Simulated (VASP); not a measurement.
# EuPtGe₃: which moments are parallel?

EuPtGe₃, tetragonal, space group I4mm (No. 107). Collinear spins, PBE+U in VASP. Arrows show the moments; their direction in space is only a way to draw them. Other atoms are drawn small. Thin lines mark a cell that repeats in the calculation.

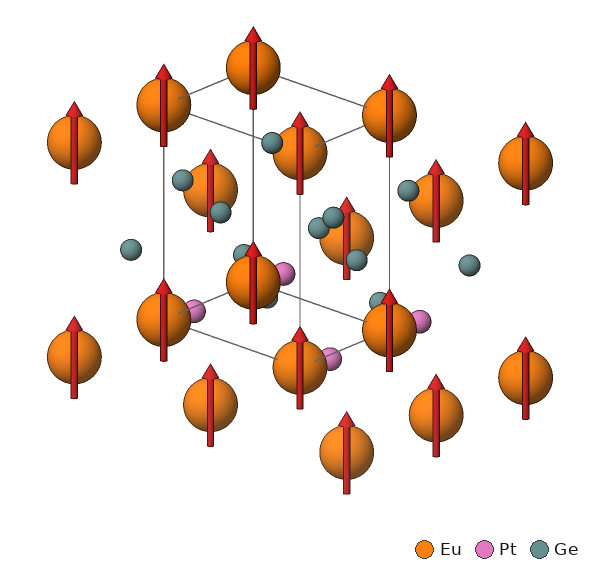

The Eu atoms carry 6.71 μB each, as VASP attributes them to the atoms. The cell that ran holds one such atom, so the moments of all Eu atoms are parallel by construction. One run doesn't tell whether another order has a lower energy.

Run time: 3.4 min on 4 MPI ranks of Intel Xeon 6975P-C (Granite Rapids), shared host (VASP, SCF, PBE+U, spin-polarised, EuGe3Pt, 5 atoms, k-mesh 12×12×12, cutoff 420 eV).
